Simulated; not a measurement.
# Mg on the Cd site in CdTe: levels by LDA and G0W0

Wanted: localised states, quasiparticle levels and excitons of Mg on the Cd site in CdTe.

Main program and level: unnamed code; LDA, HSE06 and G0W0 in a supercell, plane waves, PAW.

The database entry behind the starting cell differs from later determinations by our own check (an axis about 1.1 % short against later determinations), so it need not match the best structure at ambient conditions.

**1. Set-up**

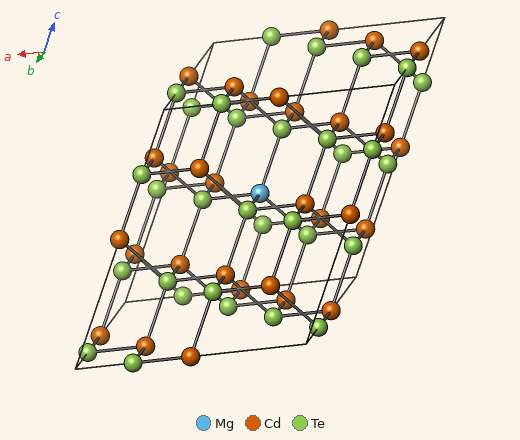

Start, viewed from a free direction; magnesium blue, cadmium orange, tellurium green. Some periodic images of atoms are drawn too.

The cell holds 32 atoms: 1 Mg, 15 Cd and 16 Te. Its edges and angles: a = 11.102 Å, b = 11.102 Å, c = 11.102 Å, α = 109.5°, β = 109.5°, γ = 109.5°. It derives from CdTe. Nearest the centre at fractional (0.000, 0.000, 0.000): Mg1 at 0.00 Å, Te20 at 2.76 Å, Te17 at 2.76 Å, Te22 at 2.76 Å, Te29 at 2.76 Å, Cd10 at 4.53 Å, Cd12 at 4.53 Å, Cd8 at 4.53 Å.

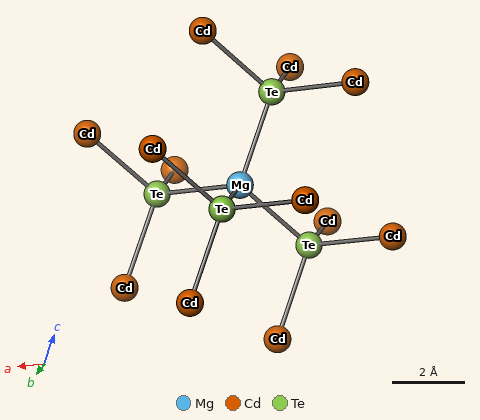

The atoms within 5 Å of the centre.

The structure was relaxed with LDA (ions only). The runs that relaxed it are not among those shown. Spin-orbit coupling is left out unless a step names it. The default PAW set here is soft_2. Its files were made with PBE.

**2. The perfect supercell: LDA**

This step: DFT, LDA, plane waves, PAW.

input.yaml reads:

```yaml
crystal:
  lattice:
    - [-6.41, 6.41, -6.41]
    - [6.41, 6.41, 6.41]
    - [6.41, -6.41, -6.41]
  atoms:
    - { symbol: Cd, position: [0.0, 0.0, 0.0] }
    - { symbol: Cd, position: [0.25, 0.5, 0.25] }
    - { symbol: Cd, position: [0.5, 0.0, 0.5] }
    - { symbol: Cd, position: [0.75, 0.5, 0.75] }
    - { symbol: Cd, position: [0.75, 0.25, 0.0] }
    - { symbol: Cd, position: [0.0, 0.75, 0.25] }
    - { symbol: Cd, position: [0.25, 0.25, 0.5] }
    - { symbol: Cd, position: [0.5, 0.75, 0.75] }
    - { symbol: Cd, position: [0.5, 0.5, 0.0] }
    - { symbol: Cd, position: [0.75, 0.0, 0.25] }
    - { symbol: Cd, position: [0.0, 0.5, 0.5] }
    - { symbol: Cd, position: [0.25, 0.0, 0.75] }
    - { symbol: Cd, position: [0.25, 0.75, 0.0] }
    - { symbol: Cd, position: [0.5, 0.25, 0.25] }
    - { symbol: Cd, position: [0.75, 0.75, 0.5] }
    - { symbol: Cd, position: [0.0, 0.25, 0.75] }
    - { symbol: Te, position: [0.0, 0.25, 0.0] }
    - { symbol: Te, position: [0.25, 0.75, 0.25] }
    - { symbol: Te, position: [0.5, 0.25, 0.5] }
    - { symbol: Te, position: [0.75, 0.75, 0.75] }
    - { symbol: Te, position: [0.75, 0.5, 0.0] }
    - { symbol: Te, position: [0.0, 0.0, 0.25] }
    - { symbol: Te, position: [0.25, 0.5, 0.5] }
    - { symbol: Te, position: [0.5, 0.0, 0.75] }
    - { symbol: Te, position: [0.5, 0.75, 0.0] }
    - { symbol: Te, position: [0.75, 0.25, 0.25] }
    - { symbol: Te, position: [0.0, 0.75, 0.5] }
    - { symbol: Te, position: [0.25, 0.25, 0.75] }
    - { symbol: Te, position: [0.25, 0.0, 0.0] }
    - { symbol: Te, position: [0.5, 0.5, 0.25] }
    - { symbol: Te, position: [0.75, 0.0, 0.5] }
    - { symbol: Te, position: [0.0, 0.5, 0.75] }
kpoints:
  mp_grid: { grid: [2, 2, 2] }
hamiltonian:
  xc: lda
scf:
  occupations: { method: fixed }
  n_extra_bands: 11
output:
  eigenvalues: true
```

On the command line:

```console
$ dft run input.yaml --threads 3 --pin off --max-ram 92160MiB --backend cuda --events-out ev --progress --plain --runs-dir out --devices 1 --max-vram 13GiB  # rebuilt from the run's record
```

Numbers of over 12 decimals in the logs are rounded to 6 here.

The log of the run:

```text
scf.n_extra_bands = 11 over 288 filled bands (N_el = 576.0): the run solves 299 bands
GPUs: using 1 of 1 available (devices: 1).
Engine: dft, x86_64-unknown-linux-gnu
Pseudopotentials: kind: paw
Pseudopotential: Cd, paw, valence charge 20, recommended cutoff 420 eV (normal), Cd.paw
Pseudopotential: Te, paw, valence charge 16, recommended cutoff 420 eV (normal), Te.paw
Functional definition: SPW92
  exchange = slater_x
  correlation = pw_c
[...]
E_core_change = 23.123680  (= ΣΔE_core)
  E_smearing   = -0.000000  (= −TS)
  E_closure    = -0.000000  (closes the sum)
  Σ components = -239132.916911   (vs F -239132.916911, Δ=0.00e0)
--- Band table (eV) ---
  k-point 0: bands = [... 284 lower, 6.7507, 7.6185, 7.6185, 7.6185, 8.2285, 10.0037, 10.0037, 10.0037, ... 7 higher]
  k-point 1: bands = [... 284 lower, 6.7732, 6.7732, 7.4159, 7.4159, 9.8282, 9.8282, 10.1066, 10.1066, ... 7 higher]
  k-point 2: bands = [... 284 lower, 6.7851, 6.7851, 6.7851, 6.7851, 9.2934, 9.2934, 9.2934, 9.2934, ... 7 higher]
[key lines of the parts left out:]
SCF converged after 8 iterations
Free energy (F): -239132.916911 eV
Fermi energy:    7.618461 eV
```

Elapsed: 3.2 s, on 1 × NVIDIA H100 80GB HBM3 (shared by 6 runs) with 3 threads of AMD EPYC 7R13 (Zen 3), shared host; peak memory 1.1 GiB; 4.8 s of CPU time.

Numbers from this step:

```yaml
gap: 0.6101 eV
valence_top_at: k = Γ
conduction_bottom_at: k = Γ
least_direct_gap: 0.6101 eV
```

In a supercell the zone is folded, so edges from different points of the primitive zone can meet at one k.

**3. The perfect supercell: G0W0**

G0W0 replaces the xc potential by the self-energy, built once from these orbitals. Only a window of levels is corrected, while the sums run over the empty bands that the input names.

This step: G0W0 on LDA, plane waves, PAW.

input.yaml: that of step 2 with these lines changed.

```diff
@@ -44,4 +44,6 @@
   occupations: { method: fixed }
-  n_extra_bands: 11
-output:
-  eigenvalues: true
+gw:
+  n_empty_bands: 1253
+  ecut_chi: 98.0
+  qp_bands: [v5, c5]
+  screening: { model: contour_deformation }
```

The log of the run:

```text
GPUs: using 1 of 1 available (devices: 1).
[...]
GPU FFT provider: cuFFT
GPU libraries: cuBLAS 13.8.2, cuFFT 12.4.0, cuSOLVER 12.3.4
Crystal: 32 atoms, lattice volume = 1053.499 Å³
Basis set: ecut = 420 eV, 20785 PW (Γ)
Bands: 346, of which v1, the nominal top of the filled ones, is band 288 counted from 1 (287 counted from 0)
Symmetry: 384 space group operations
[...]
k-points: 3 of 8
[...]
0   291     10.0037    -6.2079    -3.5222   -10.0665  0.7537    10.3501    10.3400  root
[...]
2   290      9.2934    -8.6814    -3.6758   -12.9375  0.7484     9.9272     9.8737  root
     2   291      9.2934    -8.6814    -3.6758   -12.9375  0.7484     9.9272     9.8737  root
     2   292      9.2934    -8.6814    -3.6758   -12.9375  0.7484     9.9272     9.8737  root
     2   293     10.4799    -8.5700    -3.8234   -12.9555  0.7393    11.0880    11.0420  root
[key lines of the parts left out:]
SCF converged after 7 iterations
Free energy (F): -239132.916911 eV
Fermi energy:    7.618461 eV
```

It took 84 s on 1 × NVIDIA H100 80GB HBM3 (shared by 6 runs) with 3 threads; peak memory 6.2 GiB; 2 min of CPU time.

Numbers from this step:

```
bands summed                                 : 1541
RPA ε∞ on this mesh (eigenvalues)            : 24.81, 24.81, 24.81
plane waves in the screening matrix          : 2315
G0W0 gap on the mesh                         : 1.290 eV
k of the valence top                         : 0, 0, 0
k of the conduction bottom                   : 0, 0, 0
starting gap on the mesh                     : 0.6101 eV
least direct G0W0 gap on the computed points : 1.290 eV
```

The gap on the mesh goes from 0.61 eV to 1.29 eV, a correction of +0.68 eV. Between the two edge states, bare exchange in place of the xc potential would open the gap by 5.81 eV, and correlation takes back 5.13 eV.

**4. The perfect supercell: HSE06**

HSE06 mixes in a quarter of exact exchange at short range. Exchange couples all pairs of k points, which makes a full band path dear, so levels are read on the mesh and at chosen points.

This step: DFT, HSE06, plane waves, PAW.

input.yaml: that of step 3 with these lines changed.

```diff
@@ -41,9 +41,7 @@
 hamiltonian:
-  xc: lda
+  xc: hse06
 scf:
   occupations: { method: fixed }
-gw:
-  n_empty_bands: 1253
-  ecut_chi: 98.0
-  qp_bands: [v5, c5]
-  screening: { model: contour_deformation }
+  n_extra_bands: 7
+output:
+  eigenvalues: true
```

The log of the run:

```text
[...]
GPUs: using 1 of 1 available (devices: 1).
[...]
davidson cushion auto → on  (no smearing: the cushion is to keep the highest requested band from converging to the state above it; pin scf.eigensolver.cushion to override)
[...]
GPU FFT provider: cuFFT
GPU libraries: cuBLAS 13.8.2, cuFFT 12.4.0, cuSOLVER 12.3.4
Crystal: 32 atoms, lattice volume = 1053.499 Å³
Basis set: ecut = 420 eV, 20785 PW (Γ)
[...]
Free energy (F): -243897.465280 eV
Frozen-core exchange: fock
[...]
Internal energy: -243897.465280 eV  (E = F + TS)
E sigma→0 (E₀):  -243897.465280 eV
Fermi energy:    7.450760 eV
[...]
--- Band table (eV) ---
  k-point 0: bands = [... 284 lower, 6.5348, 7.4508, 7.4508, 7.4508, 9.2002, 10.6579, 10.6579, 10.6579, ... 3 higher]
  k-point 1: bands = [... 284 lower, 6.5813, 6.5813, 7.2373, 7.2373, 10.7038, 10.7038, 10.9405, 10.9405, ... 3 higher]
  k-point 2: bands = [... 284 lower, 6.5690, 6.5690, 6.5690, 6.5690, 10.1370, 10.1370, 10.1370, 10.1370, ... 3 higher]
```

The job ended after 45 s (1 × NVIDIA H100 80GB HBM3 (shared by 6 runs) with 3 threads; peak memory 3 GiB; 66 s of CPU time).

This step gave:

```
gap                  : 1.749 eV
valence top at       : k = Γ
conduction bottom at : k = Γ
least direct gap     : 1.749 eV
```

The gap stands +1.14 eV against LDA.

**5. Is the closed shell lowest? The triplet at this geometry**

This step: DFT, LDA, plane waves, PAW.

input.yaml reads:

```yaml
crystal:
  lattice:
    - [-6.41, 6.41, -6.41]
    - [6.41, 6.41, 6.41]
    - [6.41, -6.41, -6.41]
  atoms:
    - { symbol: Mg, position: [0.0, 0.0, 0.0] }
    - { symbol: Cd, position: [0.24957787, 0.4996680577, 0.24957787] }
    - { symbol: Cd, position: [0.5, 0.0, 0.5] }
    - { symbol: Cd, position: [0.7499098123, 0.5003319423, 0.7499098123] }
    - { symbol: Cd, position: [0.75042213, 0.2500901877, 0.0] }
    - { symbol: Cd, position: [0.0, 0.75042213, 0.2500901877] }
    - { symbol: Cd, position: [0.24957787, 0.24957787, 0.4996680577] }
    - { symbol: Cd, position: [0.5003319423, 0.7499098123, 0.7499098123] }
    - { symbol: Cd, position: [0.5, 0.5, 0.0] }
    - { symbol: Cd, position: [0.75042213, 0.0, 0.2500901877] }
    - { symbol: Cd, position: [0.0, 0.5, 0.5] }
    - { symbol: Cd, position: [0.2500901877, 0.0, 0.75042213] }
    - { symbol: Cd, position: [0.2500901877, 0.75042213, 0.0] }
    - { symbol: Cd, position: [0.4996680577, 0.24957787, 0.24957787] }
    - { symbol: Cd, position: [0.7499098123, 0.7499098123, 0.5003319423] }
    - { symbol: Cd, position: [0.0, 0.2500901877, 0.75042213] }
    - { symbol: Te, position: [0.0, 0.2483546636, 0.0] }
    - { symbol: Te, position: [0.2499050223, 0.7498568777, 0.2499050223] }
    - { symbol: Te, position: [0.5000481446, 0.2501431223, 0.5000481446] }
    - { symbol: Te, position: [0.7516453364, 0.7516453364, 0.7516453364] }
    - { symbol: Te, position: [0.7500949777, 0.4999518554, 0.0] }
    - { symbol: Te, position: [0.0, 0.0, 0.2483546636] }
    - { symbol: Te, position: [0.2501431223, 0.5000481446, 0.5000481446] }
    - { symbol: Te, position: [0.4999518554, 0.0, 0.7500949777] }
    - { symbol: Te, position: [0.4999518554, 0.7500949777, 0.0] }
    - { symbol: Te, position: [0.7498568777, 0.2499050223, 0.2499050223] }
    - { symbol: Te, position: [0.0, 0.7500949777, 0.4999518554] }
    - { symbol: Te, position: [0.2499050223, 0.2499050223, 0.7498568777] }
    - { symbol: Te, position: [0.2483546636, 0.0, 0.0] }
    - { symbol: Te, position: [0.5000481446, 0.5000481446, 0.2501431223] }
    - { symbol: Te, position: [0.7500949777, 0.0, 0.4999518554] }
    - { symbol: Te, position: [0.0, 0.4999518554, 0.7500949777] }
kpoints:
  mp_grid: { grid: [2, 2, 2] }
hamiltonian:
  xc: lda
scf:
  occupations: { method: fermi_dirac, width: 0.01 }
  n_extra_bands: 14
output:
  eigenvalues: true
magnetization:
  spin_polarized: true
  initial_magnetization: 2.0
  spin_locking: { lock_magnetization: hard }
```

The log of the run:

```text
Warning: the band count 298 (scf.n_extra_bands) hosts the net moment |M| = 2.0000 μB (N_el = 566) but caps the reachable moment at 2·n_bands − N_el = 30.0000 μB, below the 341 bands that the automatic rule leaves for it — a moment growing past the seed, or the majority channel's smearing tail, pins there with fewer empty majority states than that count leaves; raise or omit scf.n_extra_bands unless the cap is intended
[...]
k-point 0 ↑: bands = [... 279 lower, 6.5584, 7.3595, 7.3595, 7.3595, 8.0961, 9.7950, 9.7950, 9.7950, ... 11 higher]
  k-point 1 ↑: bands = [... 279 lower, 6.5242, 6.5670, 7.1392, 7.1917, 9.6230, 9.6719, 9.8907, 9.9044, ... 11 higher]
  k-point 2 ↑: bands = [... 279 lower, 6.5620, 6.5795, 6.5795, 6.5795, 9.0950, 9.0950, 9.0950, 9.2610, ... 11 higher]
  k-point 2 ↓: bands = [... 279 lower, 6.6053, 6.6225, 6.6225, 6.6225, 9.1309, 9.1309, 9.1309, 9.2992, ... 11 higher]
[key lines of the parts left out:]
SCF converged after 10 iterations
Magnetization: 2.0000 μB (284.0000 up, 282.0000 down)
Free energy (F): -232915.691236 eV
Fermi energy:    8.423172 (↑ 9.622741, ↓ 7.223603) eV
```

Run time: 8.3 s. Hardware: 1 × NVIDIA H100 80GB HBM3 (shared by 6 runs) with 3 threads; peak memory 1.2 GiB; 8.9 s of CPU time.

**6. The defect cell: LDA**

input.yaml: that of step 5 with these lines changed.

```diff
@@ -43,9 +43,17 @@
 scf:
-  occupations: { method: fermi_dirac, width: 0.01 }
-  n_extra_bands: 14
+  occupations: { method: fixed }
+  n_extra_bands: 11
 output:
   eigenvalues: true
-magnetization:
-  spin_polarized: true
-  initial_magnetization: 2.0
-  spin_locking: { lock_magnetization: hard }
+  band_densities:
+    - { bands: [v5, v5] }
+    - { bands: [v4, v4] }
+    - { bands: [v3, v3] }
+    - { bands: [v2, v2] }
+    - { bands: [v1, v1] }
+    - { bands: [c1, c1] }
+    - { bands: [c2, c2] }
+    - { bands: [c3, c3] }
+    - { bands: [c4, c4] }
+    - { bands: [c5, c5] }
+  volumetric_format: npy
```

The log of the run:

```text
[...]
GPUs: using 1 of 1 available (devices: 1).
[...]
GPU FFT provider: cuFFT
GPU libraries: cuBLAS 13.8.2, cuFFT 12.4.0, cuSOLVER 12.3.4
Crystal: 32 atoms, lattice volume = 1053.499 Å³
Basis set: ecut = 420 eV, 20785 PW (Γ)
Bands: 294, of which v1, the nominal top of the filled ones, is band 283 counted from 1 (282 counted from 0)
Symmetry: 24 space group operations
[...]
k-points: 3 of 8
[...]
GPU buffer pool allocated for 421875 grid points (all kernels)
[...]
SCF iter   1: F=—  HF=-232917.682020 eV  |F-HF|=—  |Δ(HF+E_count)|=         —  Δρ=6.40e-3  dr2=3.21e-1  ethr=1.77e-3  ⟨swp⟩=5.0  Hψ=2889  notcnv=0  defer=20
[...]
SCF iter   8: F=-232917.581256 eV  HF=-232917.581256 eV  |F-HF|=1.75e-10  |Δ(HF+E_count)|=   1.19e-7  Δρ=7.84e-7  dr2=1.36e-8  ethr=1.77e-11  ⟨swp⟩=9.0  Hψ=4011  notcnv=0
SCF 1 converged in 8 iterations: F = -232917.581256 eV  dr2 = 1.36e-8
[...]
SCF converged after 8 iterations
Free energy (F): -232917.581256 eV
[...]
Internal energy: -232917.581256 eV  (E = F + TS)
E sigma→0 (E₀):  -232917.581256 eV
Fermi energy:    7.409321 eV
[...]
--- Band table (eV) ---
  k-point 0: bands = [... 279 lower, 6.6008, 7.4093, 7.4093, 7.4093, 8.1212, 9.8133, 9.8133, 9.8133, ... 7 higher]
  k-point 1: bands = [... 279 lower, 6.5676, 6.6128, 7.1811, 7.2461, 9.6555, 9.7041, 9.9213, 9.9321, ... 7 higher]
  k-point 2: bands = [... 279 lower, 6.6071, 6.6238, 6.6238, 6.6238, 9.1188, 9.1188, 9.1188, 9.2886, ... 7 higher]
--- Band densities, each state counted as filled ---
  window                                       electrons  max residual (eV)  cut levels
  bands: [v5, v5]                               2.000000             8.1e-6           2
  bands: [v4, v4]                               2.000000             8.1e-6           2
  bands: [v3, v3]                               2.000000             9.4e-6           2
  bands: [v2, v2]                               2.000000             9.4e-6           2
  bands: [v1, v1]                               2.000000             1.4e-5           2
  bands: [c1, c1]                               2.000000             2.4e-6           1
  bands: [c2, c2]                               2.000000             3.7e-6           2
  bands: [c3, c3]                               2.000000             3.7e-6           2
  bands: [c4, c4]                               2.000000             3.7e-6           1
  bands: [c5, c5]                               2.000000             1.9e-6           2
```

Run time: 7.1 s. Hardware: 1 × NVIDIA H100 80GB HBM3 (shared by 6 runs) with 3 threads; peak memory 1.5 GiB; 11 s of CPU time.

Reading the cycles: dr2 is the Hartree energy of the density residual (eV), the measure of convergence; HF is the Harris–Foulkes estimate of the energy, which meets the free energy F at convergence.

This step gave:

* highest filled to lowest empty level: 0.7119 eV
* highest filled level at: k = Γ
* lowest empty level at: k = Γ
* least direct gap: 0.7119 eV

Levels on the run's own zero; densities are means over the k mesh. Frontier bands, by row:

```
band  lowest (eV)  highest (eV)  share of its density within 3 A of the centre  share of the cell's volume  participation ratio
  v5        6.455         6.607                                         0.1349                      0.1072               0.4026
  v4        6.568         6.607                                         0.1121                      0.1072               0.4197
  v3        6.613         7.409                                         0.0891                      0.1072               0.4149
  v2        6.624         7.409                                         0.1499                      0.1072               0.3511
  v1        6.624         7.409                                         0.0709                      0.1072               0.3385
  c1        8.121         9.655                                         0.0663                      0.1072               0.5387
  c2        9.119         9.813                                         0.1032                      0.1072               0.6336
  c3        9.119         9.921                                          0.084                      0.1072               0.6644
  c4        9.289         9.932                                         0.0847                      0.1072               0.6859
  c5        9.938         10.26                                         0.0769                      0.1072               0.5987
```

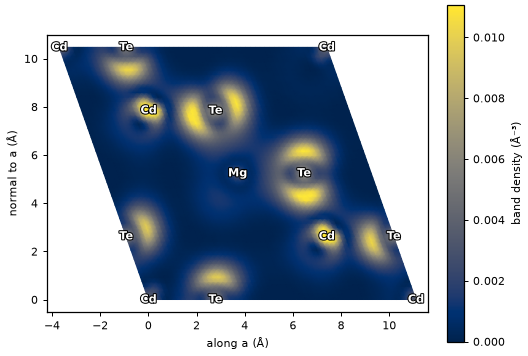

Band density in the ac plane at fractional y = 0.000, through the centre, with atoms of Mg and Cd and Te within 0.45 Å of it.

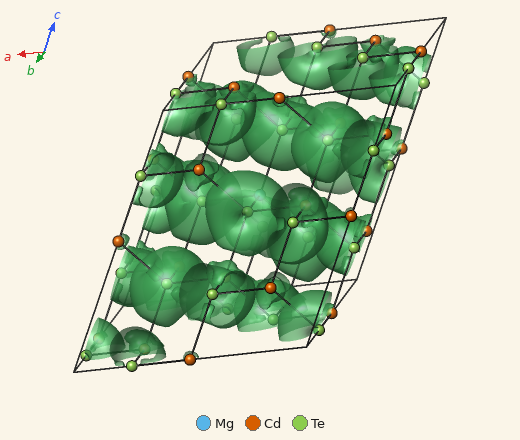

Surface of band density = 0.0023 Å⁻³, which holds about 70 % of the integral of its size.

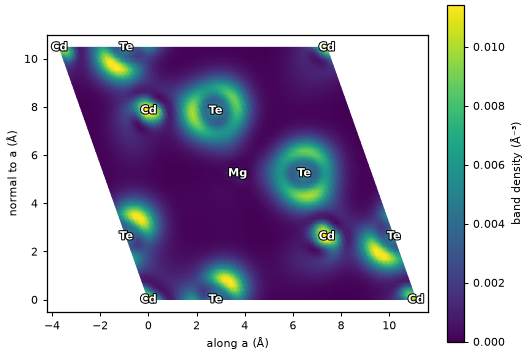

Band density in the ac plane at fractional y = 0.000, through the centre, with atoms of Mg and Cd and Te within 0.45 Å of it.

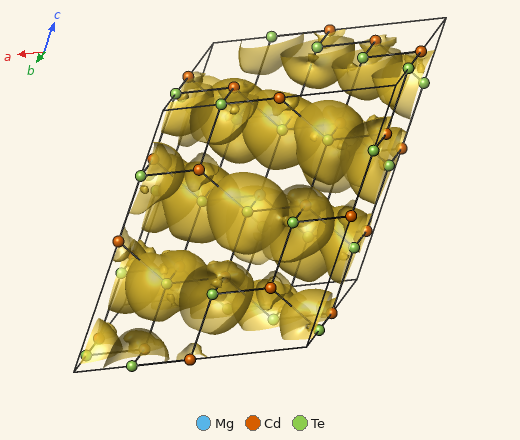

Surface of band density = 0.0023 Å⁻³, which holds about 70 % of the integral of its size.

The triplet lies +1.89 eV from this closed shell.

[end of part 1 of 2]

[Paths, hosts, dates, memory and timing lines, banners, echoed tables and standing remarks are left out of the program output.]

[Logs are printed without paths, hosts, clocks, repeated set-up lines and the standing remarks that a program may print on its own settings, such as how far it seeks lower states.]

[Runs of the session that timed out or met a known fault of the program may be left out.]

[Cells called generated may have been cut or substituted from an entry of the Crystallography Open Database or the Materials Project.]

[Hosts, paths, dates, database ids (printed as entryN), source tags and the programs' standing remarks are cut or masked in the printed files.]
